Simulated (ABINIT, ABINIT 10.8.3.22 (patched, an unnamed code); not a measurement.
# GaN (F-43m): changed settings of a GW run in ABINIT

What do changed inputs do to GW on GaN (F-43m)?

Method: LDA and many-body steps on it, plane waves, in ABINIT 10.8.3.22 (patched build).

## 1. The starting structure

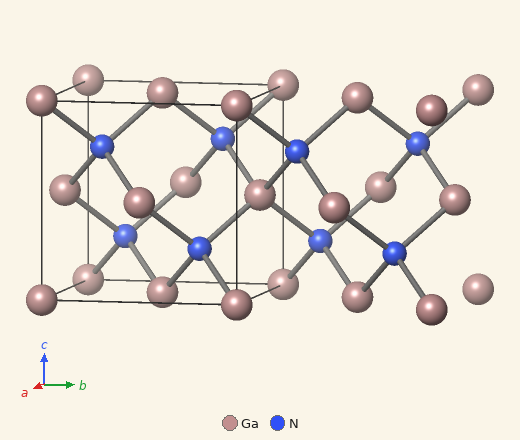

The starting structure, seen slightly off an axis (gallium pink, nitrogen blue). 1×2×1 cells are drawn. This picture shows the conventional cell, with its axes. Bonds to atoms that aren't drawn are left out. Some periodic images of atoms are drawn too.

The cell and positions are those that the Materials Project relaxed with its own functionals (PBE, PBE+U or r2SCAN), kept fixed. This is not the form that GaN usually takes at ambient conditions.

## 2. Screening, 4×4×4 mesh, 36 bands, screening to 141.5 eV

This step: ABINIT 10.8.3.22 (patched build); RPA screening on LDA, plane waves, norm-conserving pseudopotentials.

The RPA dielectric matrix is built and inverted for each q.

run.abi

```
acell 3*1.0 Angstrom
rprim 
  0.000000000000 2.253500607500 2.253500607500
  2.253500607500 0.000000000000 2.253500607500
  2.253500607500 2.253500607500 0.000000000000
ntypat 2
znucl 31 7
natom 2
typat 1 2
xred 
  0.000000000000 0.000000000000 0.000000000000
  0.750000000000 0.750000000000 0.750000000000
pp_dirpath "pseudos"
pseudos "Ga.upf, N.upf"
ecut 36
ngkpt 4 4 4
nshiftk 1
shiftk 0 0 0
kptopt 1
chksymbreak 0
istwfk *1
occopt 1
irdwfk 1
optdriver 3
nband 36
ecuteps 5.2
inclvkb 2
awtr 1
symchi 1
indata_prefix "in"
outdata_prefix "out"
tmpdata_prefix "tmp"
```

The run is started by

```console
$ abinit run.abi > log
```

The log of the run:

```text
.Version 10.8.3.22 of ABINIT. v10.8.2 released Aug 2026.

 Symmetries : space group F-4 3 m (#216); Bravais cF (face-center cubic)
[... echo of the input left out ...]
== DATASET  1 ==================================================================
-   mpi_nproc: 1, omp_nthreads: -1 (-1 if OMP is not activated)

--- !DatasetInfo
iteration_state: {dtset: 1, }
dimensions: {natom: 2, nkpt: 8, mband: 36, nsppol: 1, nspinor: 1, nspden: 1, mpw: 1639, }
cutoff_energies: {ecut:  36.0, pawecutdg:  -1.0, }
electrons: {nelect:   1.80000000E+01, charge:   0.00000000E+00, occopt:   1.00000000E+00, tsmear:   1.00000000E-02, }

 SCREENING: Calculation of the susceptibility and dielectric matrices

 Based on a program developped by R.W. Godby, V. Olevano, G. Onida, and L. Reining.
 Incorporated in ABINIT by V. Olevano, G.-M. Rignanese, and M. Torrent.
.Using double precision arithmetic ; gwpc =  8

[... cell and pseudopotentials left out ...]
--------------------------------------------------------------------------------

 ==== K-mesh for the wavefunctions ====
 Number of points in the irreducible wedge :     8
[... list of points left out ...]
 Together with 24 symmetry operations and time-reversal symmetry
 yields    64 points in the full Brillouin Zone.

 ==== Q-mesh for the screening function ====
 Number of points in the irreducible wedge :     8
[... list of points left out ...]
 Together with 24 symmetry operations and time-reversal symmetry
 yields    64 points in the full Brillouin Zone.

 setmesh: FFT mesh size selected  =    24x   24x   24
          total number of points  =        13824

 vcoul_init : cutoff-mode = AUXILIARY_FUNCTION
 q-points for optical limit:   1
     1)      0.000010    0.000020    0.000030

- screening: taking advantage of time-reversal symmetry
- Maximum band index for partially occupied states nbvw = 9
- Remaining bands to be divided among processors   nbcw = 27
- Number of bands treated by each node ~27

 Number of electrons calculated from density =   18.0000; Expected =   18.0000
 average of density, n =  0.116539
 r_s =    1.2700
 omega_plasma =   32.9300 [eV]

 calculating chi0 at frequencies [eV] :
  1    0.000000E+00    0.000000E+00
  2    0.000000E+00    3.293002E+01

--------------------------------------------------------------------------------
  q-point number  1        q = ( 0.000000, 0.000000, 0.000000) [r.l.u.]
--------------------------------------------------------------------------------
[... chi0 elements left out ...]
 For q-point:  0.000010 0.000020 0.000030
  dielectric constant =   9.3277
  dielectric constant without local fields =   9.9624

  Average fulfillment of the sum rule on Im[epsilon] for q-point    1 :     37.25  [%]
[... wings left out ...]
  q-point number  2        q = ( 0.250000, 0.000000, 0.000000) [r.l.u.]
--------------------------------------------------------------------------------
[... chi0 elements left out ...]
  Average fulfillment of the sum rule on Im[epsilon] for q-point    2 :     56.22  [%]

 [... 6 further q-points ...]
```

Elapsed: 11 s, on 1 MPI rank of Arm Neoverse V1, shared host; peak memory 0.13 GiB.

Numbers from this step:

```yaml
eps_infinity_with_local_fields_on_this_mesh_along_the_program_s_q_direction: 9.328
the_same_without_local_fields: 9.962
plasma_frequency: 32.93 eV
plane_waves_in_the_screening_matrix: 89
```

Local fields lower ε∞ by 6 %. On a Γ-centred mesh this coarse the value itself is usually too large, while a short band sum pulls it down.

## 3. Base

The self-energy is evaluated for the states that the input lists, and the levels follow from it, in one-shot runs by the linearised quasiparticle equation.

This step: G0W0 on LDA, plane waves, norm-conserving pseudopotentials.

Edit run.abi of step 2 so:

```diff
@@ -23,8 +23,15 @@
 irdwfk 1
-optdriver 3
+optdriver 4
 nband 36
+gwcalctyp 0
+ecutsigx 36
+symsigma 1
+nkptgw 1
+kptgw 
+  0.0000000000 0.0000000000 0.0000000000
+bdgw 
+  7 13
 ecuteps 5.2
-inclvkb 2
-awtr 1
-symchi 1
+irdscr 1
+ppmodel 1
 indata_prefix "in"
```

The run is started by

```console
$ abinit run.abi > log
```

The log of the run:

```text
.Version 10.8.3.22 of ABINIT. v10.8.2 released Aug 2026.

 Symmetries : space group F-4 3 m (#216); Bravais cF (face-center cubic)
[... echo of the input left out ...]
== DATASET  1 ==================================================================
-   mpi_nproc: 1, omp_nthreads: -1 (-1 if OMP is not activated)

--- !DatasetInfo
iteration_state: {dtset: 1, }
dimensions: {natom: 2, nkpt: 8, mband: 36, nsppol: 1, nspinor: 1, nspden: 1, mpw: 1639, }
cutoff_energies: {ecut:  36.0, pawecutdg:  -1.0, }
electrons: {nelect:   1.80000000E+01, charge:   0.00000000E+00, occopt:   1.00000000E+00, tsmear:   1.00000000E-02, }

 SIGMA: Calculation of the GW corrections

 Based on a program developped by R.W. Godby, V. Olevano, G. Onida, and L. Reining.
 Incorporated in ABINIT by V. Olevano, G.-M. Rignanese, and M. Torrent.
.Using double precision arithmetic ; gwpc =  8

[... cell and pseudopotentials left out ...]
--------------------------------------------------------------------------------

 ==== K-mesh for the wavefunctions ====
 Number of points in the irreducible wedge :     8
[... list of points left out ...]
 Together with 24 symmetry operations and time-reversal symmetry
 yields    64 points in the full Brillouin Zone.

 ==== Q-mesh for screening function ====
 Number of points in the irreducible wedge :     8
[... list of points left out ...]
 Together with 24 symmetry operations and time-reversal symmetry
 yields    64 points in the full Brillouin Zone.

 vcoul_init : cutoff-mode = AUXILIARY_FUNCTION
 q-points for optical limit:   1
     1)      0.000010    0.000020    0.000030
 setmesh: FFT mesh size selected  =    36x   36x   36
          total number of points  =        46656

 Number of electrons calculated from density =   18.0000; Expected =   18.0000
 average of density, n =  0.116539
 r_s =    1.2700
 omega_plasma =   32.9300 [eV]

 === KS Band Gaps ===
  >>>> For spin  1
   Minimum direct gap =   1.7696 [eV], located at k-point      :   0.0000  0.0000  0.0000
   Fundamental gap    =   1.7696 [eV], Top of valence bands at :   0.0000  0.0000  0.0000
                                       Bottom of conduction at :   0.0000  0.0000  0.0000
 SIGMA fundamental parameters:
 PLASMON POLE MODEL  1
 number of plane-waves for SigmaX                 1639
 number of plane-waves for SigmaC and W             89
 number of plane-waves for wavefunctions          1639
 number of bands                                    36
 number of independent spin polarizations            1
 number of spinorial components                      1
 number of k-points in IBZ                           8
 number of q-points in IBZ                           8
 number of symmetry operations                      24
 number of k-points in BZ                           64
 number of q-points in BZ                           64
 number of frequencies for dSigma/dE                 9
 frequency step for dSigma/dE [eV]                0.25
 number of omega for Sigma on real axis              0
 max omega for Sigma on real axis  [eV]           0.00
 zcut for avoiding poles [eV]                     0.10

 EPSILON^-1 parameters (SCR file):
 dimension of the eps^-1 matrix on file             89
 dimension of the eps^-1 matrix used                89
 number of plane-waves for wavefunctions          1639
 number of bands                                    36
 number of q-points in IBZ                           8
 number of frequencies                               2
 number of real frequencies                          1
 number of imag frequencies                          1

 matrix elements of self-energy operator (all in [eV])

 Perturbative Calculation

--- !SelfEnergy_ee
iteration_state: {dtset: 1, }
kpoint     : [   0.000,    0.000,    0.000, ]
spin       : 1
KS_gap     :    1.770
QP_gap     :    2.246
Delta_QP_KS:    0.477
data: !SigmaeeData |
     Band     E0 <VxcDFT>   SigX SigC(E0)      Z dSigC/dE  Sig(E)    E-E0       E
        7   4.956 -18.201 -21.323   3.518   0.791  -0.265 -17.887   0.314   5.270
        8   4.956 -18.201 -21.323   3.518   0.791  -0.265 -17.887   0.314   5.270
        9   4.956 -18.201 -21.323   3.518   0.791  -0.265 -17.887   0.314   5.270
       10   6.725 -14.263  -9.748  -3.543   0.814  -0.228 -13.472   0.790   7.516
       11  15.112 -12.737  -7.225  -4.495   0.829  -0.207 -11.895   0.842  15.954
       12  15.112 -12.737  -7.225  -4.495   0.829  -0.207 -11.895   0.842  15.954
       13  15.112 -12.737  -7.225  -4.495   0.829  -0.207 -11.895   0.842  15.954

== END DATASET(S) ==============================================================
================================================================================

 -outvars: echo values of variables after computation  --------
           etotal      0.0000000000E+00
            nband          36
             nkpt           8
          spgroup         216
 [... the other variables as echoed above ...]

 Calculation completed.
```

The job ended after 3.3 s (1 MPI rank; peak memory 0.14 GiB).

This step gave:

```
G0W0 gap on the points computed              : 2.246 eV
starting gap on the mesh                     : 1.770 eV
k of the valence top                         : 0, 0, 0
k of the conduction bottom                   : 0, 0, 0
Z at the valence top                         : 0.791
Z at the conduction bottom                   : 0.814
least direct G0W0 gap on the computed points : 2.246 eV
```

The gap on the mesh goes from 1.77 eV to 2.25 eV, a correction of +0.48 eV.

## 4. Smaller part of the screening matrix

Edit run.abi of step 3 so:

```diff
@@ -33,3 +33,3 @@
   7 13
-ecuteps 5.2
+ecuteps 2.6
 irdscr 1
```

The run is started by

```console
$ abinit run.abi > log
```

The log of the run:

```text
.Version 10.8.3.22 of ABINIT. v10.8.2 released Aug 2026.

 Symmetries : space group F-4 3 m (#216); Bravais cF (face-center cubic)
[... echo of the input left out ...]
== DATASET  1 ==================================================================
-   mpi_nproc: 1, omp_nthreads: -1 (-1 if OMP is not activated)

--- !DatasetInfo
iteration_state: {dtset: 1, }
dimensions: {natom: 2, nkpt: 8, mband: 36, nsppol: 1, nspinor: 1, nspden: 1, mpw: 1639, }
cutoff_energies: {ecut:  36.0, pawecutdg:  -1.0, }
electrons: {nelect:   1.80000000E+01, charge:   0.00000000E+00, occopt:   1.00000000E+00, tsmear:   1.00000000E-02, }

 SIGMA: Calculation of the GW corrections

 Based on a program developped by R.W. Godby, V. Olevano, G. Onida, and L. Reining.
 Incorporated in ABINIT by V. Olevano, G.-M. Rignanese, and M. Torrent.
.Using double precision arithmetic ; gwpc =  8

[... cell and pseudopotentials left out ...]
--------------------------------------------------------------------------------

 ==== K-mesh for the wavefunctions ====
 Number of points in the irreducible wedge :     8
[... list of points left out ...]
 Together with 24 symmetry operations and time-reversal symmetry
 yields    64 points in the full Brillouin Zone.

 ==== Q-mesh for screening function ====
 Number of points in the irreducible wedge :     8
[... list of points left out ...]
 Together with 24 symmetry operations and time-reversal symmetry
 yields    64 points in the full Brillouin Zone.

 vcoul_init : cutoff-mode = AUXILIARY_FUNCTION
 q-points for optical limit:   1
     1)      0.000010    0.000020    0.000030
 setmesh: FFT mesh size selected  =    36x   36x   36
          total number of points  =        46656

 Number of electrons calculated from density =   18.0000; Expected =   18.0000
[...]
number of q-points in BZ                           64
 number of frequencies for dSigma/dE                 9
 frequency step for dSigma/dE [eV]                0.25
 number of omega for Sigma on real axis              0
 max omega for Sigma on real axis  [eV]           0.00
 zcut for avoiding poles [eV]                     0.10

 EPSILON^-1 parameters (SCR file):
 dimension of the eps^-1 matrix on file             89
 dimension of the eps^-1 matrix used                27
 number of plane-waves for wavefunctions          1639
 number of bands                                    36
 number of q-points in IBZ                           8
 number of frequencies                               2
 number of real frequencies                          1
 number of imag frequencies                          1

 matrix elements of self-energy operator (all in [eV])

 Perturbative Calculation

--- !SelfEnergy_ee
iteration_state: {dtset: 1, }
kpoint     : [   0.000,    0.000,    0.000, ]
spin       : 1
KS_gap     :    1.770
QP_gap     :    2.067
Delta_QP_KS:    0.297
data: !SigmaeeData |
     Band     E0 <VxcDFT>   SigX SigC(E0)      Z dSigC/dE  Sig(E)    E-E0       E
        7   4.956 -18.201 -21.323   3.560   0.804  -0.244 -17.849   0.352   5.308
        8   4.956 -18.201 -21.323   3.560   0.804  -0.244 -17.849   0.352   5.308
        9   4.956 -18.201 -21.323   3.560   0.804  -0.244 -17.849   0.352   5.308
       10   6.725 -14.263  -9.748  -3.728   0.826  -0.211 -13.613   0.650   7.375
       11  15.112 -12.737  -7.225  -4.479   0.832  -0.202 -11.877   0.860  15.971
       12  15.112 -12.737  -7.225  -4.479   0.832  -0.202 -11.877   0.860  15.971
       13  15.112 -12.737  -7.225  -4.479   0.832  -0.202 -11.877   0.860  15.971

== END DATASET(S) ==============================================================
================================================================================

 -outvars: echo values of variables after computation  --------
           etotal      0.0000000000E+00
            nband          36
             nkpt           8
          spgroup         216
 [... the other variables as echoed above ...]

 Calculation completed.
```

The job ended after 2.6 s (1 MPI rank; peak memory 0.13 GiB).

This step gave:

* G0W0 gap on the points computed: 2.067 eV
* starting gap on the mesh: 1.770 eV
* k of the valence top: 0, 0, 0
* k of the conduction bottom: 0, 0, 0
* Z at the valence top: 0.804
* Z at the conduction bottom: 0.826
* least direct G0W0 gap on the computed points: 2.067 eV

## 5. Another k mesh than the file's

Edit run.abi of step 4 so:

```diff
@@ -15,3 +15,3 @@
 ecut 36
-ngkpt 4 4 4
+ngkpt 5 5 5
 nshiftk 1
@@ -33,3 +33,3 @@
   7 13
-ecuteps 2.6
+ecuteps 5.2
 irdscr 1
```

The run is started by

```console
$ abinit run.abi > log
```

The log of the run:

```text
.Version 10.8.3.22 of ABINIT. v10.8.2 released Aug 2026.

 Symmetries : space group F-4 3 m (#216); Bravais cF (face-center cubic)
================================================================================
 Values of the parameters that define the memory need of the present run
     intxc =       0    ionmov =       0      iscf =       7    lmnmax =       6
     lnmax =       6     mgfft =      36  mpssoang =       3    mqgrid =    3001
     natom =       2  nloc_mem =       1    nspden =       1   nspinor =       1
    nsppol =       1      nsym =      24    n1xccc =    2501    ntypat =       2
    occopt =       1   xclevel =       1
-    mband =          36        mffmem =           1         mkmem =          10
       mpw =        1639          nfft =       46656          nkpt =          10
================================================================================
  Rough estimation (10% accuracy) of disk space for files :
================================================================================

--------------------------------------------------------------------------------
------------- Echo of variables that govern the present computation ------------
--------------------------------------------------------------------------------
 -outvars: echo values of preprocessed input variables --------
            acell      1.8897261259E+00  1.8897261259E+00  1.8897261259E+00 Bohr

             bdgw           7      13
      chksymbreak           0
             ecut      3.60000000E+01 Hartree
          ecuteps      5.20000000E+00 Hartree
         ecutsigx      3.60000000E+01 Hartree
          ecutwfn      3.60000000E+01 Hartree
-          fftalg         112
           irdscr           1
           irdwfk           1

              ixc       -1012
[...]
SIGMA: Calculation of the GW corrections

 Based on a program developped by R.W. Godby, V. Olevano, G. Onida, and L. Reining.
 Incorporated in ABINIT by V. Olevano, G.-M. Rignanese, and M. Torrent.
.Using double precision arithmetic ; gwpc =  8

 Real(R)+Recip(G) space primitive vectors, cartesian coordinates (Bohr,Bohr^-1):
 R(1)=  0.0000000  4.2584990  4.2584990  G(1)= -0.1174123  0.1174123  0.1174123
 R(2)=  4.2584990  0.0000000  4.2584990  G(2)=  0.1174123 -0.1174123  0.1174123
 R(3)=  4.2584990  4.2584990  0.0000000  G(3)=  0.1174123  0.1174123 -0.1174123
 Unit cell volume ucvol=  1.5445417E+02 bohr^3
 Angles (23,13,12)=  6.00000000E+01  6.00000000E+01  6.00000000E+01 degrees

--- Pseudopotential description ------------------------------------------------
- Ga Generated using ONCVPSP code by D. R. Hamann
- 31.00000  13.00000  180309                  znucl, zion, pspdat
12 -1012 2 -1 1858                            pspcod,pspxc,lmax,lloc,mmax
     nproj     2     2     2
  pspatm : epsatm=   24.58383104
         --- l  ekb(1:nproj) -->
[...]
pspatm: atomic psp has been read  and splines computed

- N Generated using ONCVPSP code by D. R. Hamann
-  7.00000   5.00000  180309                  znucl, zion, pspdat
12 -1012 1 -1 1058                            pspcod,pspxc,lmax,lloc,mmax
     nproj     2     2     0
  pspatm : epsatm=    5.30777321
         --- l  ekb(1:nproj) -->
             0    7.408032    0.617798
             1   -4.361519   -1.032581
 pspatm: atomic psp has been read  and splines computed

   5.38048876E+02                                ecore*ucvol(ha*bohr**3)
--------------------------------------------------------------------------------

--- !ERROR
message: |
    Cannot continue, basic dimensions/parameters reported in the header do not agree with input file.
    Check consistency between the content of the WFK external file and the input file.

--- from the log ---
Cannot continue, basic dimensions/parameters reported in the header do not agree with input file.
    Check consistency between the content of the WFK external file and the input file.
```

Run time: 1.6 s. Hardware: 1 MPI rank; peak memory 0.05 GiB.

The run stopped with an error after 1.6 s.

The program's words: Cannot continue, basic dimensions/parameters reported in the header do not agree with input file. Check consistency between the content of the WFK external file and the input file.

The fault put into this input: another k mesh than the file's.

## 6. The runs together

Times are wall times on 1 MPI rank of Arm Neoverse V1, shared host, good to a factor of about two. A run's time includes the screening step that it read.

| run | mesh | bands | screening cutoff (eV) | DFT gap (eV) | gap on the mesh (eV) | direct (eV) | ε∞ used | time |
| --- | --- | --- | --- | --- | --- | --- | --- | --- |
| base | 4×4×4 | 36 | 141.5 | 1.770 | 2.246 | 2.246 | 9.33 | 14 s |
| smaller part of the screening matrix | 4×4×4 | 36 | 70.7 | 1.770 | 2.067 | 2.067 | 9.33 | 13 s |

## 7. What came out

| Quantity | Value |
| --- | --- |
| base | 2.246 eV |
| smaller part of the screening matrix | 2.067 eV |
| known limits | not at the basis limit; exchange with frozen shells missing; no spin-orbit coupling; coarse k mesh |

In words: Smaller part of the screening matrix: −0.179 eV against base (keys changed: ecuteps). Bands and cutoff are finite, so the gap is not at the basis limit. The miss can reach some tenths of an eV and take either sign; the mesh is an error of its own. In the G0W0 runs levels were corrected at 1 k point alone, so a gap called «on the mesh» is the least over those, and an edge elsewhere would be missed. The 4×4×4 mesh is coarse for this cell, which bears on the long-range parts of exchange and screening. The norm-conserving file of at least one element keeps a d shell over frozen s and p shells of the same row. Exchange with those shells is missing from the self-energy, an error of 0.3 to 0.9 eV in cases checked, whose sign depends on which edge lies on those atoms. The many-body steps are scalar-relativistic: spin-orbit coupling is not in them.

[Paths, hosts, dates, memory and timing lines, banners, echoed tables and standing remarks are left out of the program output.]

[Logs are printed without paths, hosts, clocks, repeated set-up lines and the standing remarks that a program may print on its own settings, such as how far it seeks lower states.]

[Runs of the session that timed out or met a known fault of the program may be left out.]

[Hosts, paths, dates, database ids (printed as entryN), source tags and the programs' standing remarks are cut or masked in the printed files.]

[G0W0 gaps are taken among the corrected bands and points alone; a level outside them can change the order at an edge.]

[Where the unnamed code stands beside ABINIT at settings called matched, ABINIT's density can come from a denser mesh and the files from another edition; pairs whose starting gaps differed by over 0.03 eV were left out, so agreement reads better than it is.]
